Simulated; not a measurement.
# How the atoms sit in Cr₄InCuSe₈

Cr₄InCuSe₈, cubic, space group F4̄3m (No. 216), with a = 10.380 Å. The picture shows the structure after relaxing cell and atoms with LDA.

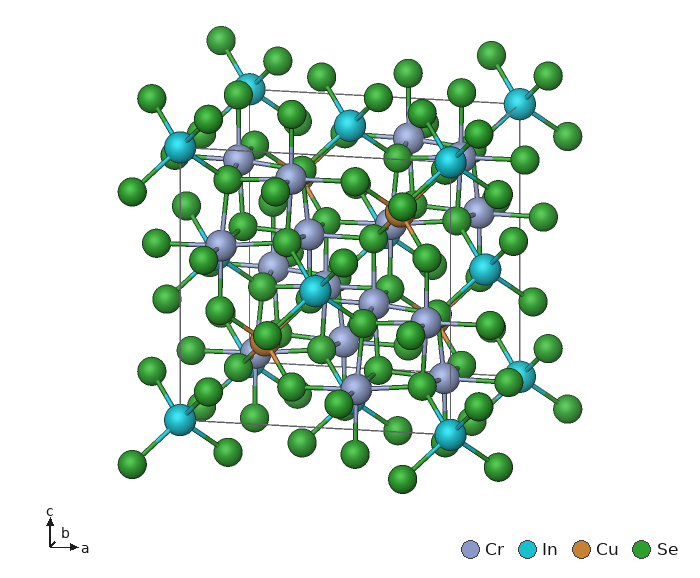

The frame is the conventional cell. Atoms beyond the cell are drawn where they complete the neighbours of those inside.

Each Cr has six Se neighbours, 2.47–2.49 Å away, at the corners of a distorted octahedron. Around each In lie four Se, at the corners of a regular tetrahedron, 2.53 Å away. Around each Cu lie four Se, at the corners of a regular tetrahedron, 2.39 Å away. The CrSe₆ octahedra share edges with one another. No two InSe₄ tetrahedra have an atom in common. The bonds link all atoms into one three-dimensional net.

The conventional cell holds 4 formula units in 1118.3 Å³, which makes a density of 6.05 g/cm³.

Run time: 5.8 min on 8 threads of Arm Neoverse N1, shared host (cell relaxation, LDA, spin-polarised, Cr4InCuSe8, 14 atoms, k-mesh 6×6×6, cutoff 420 eV).
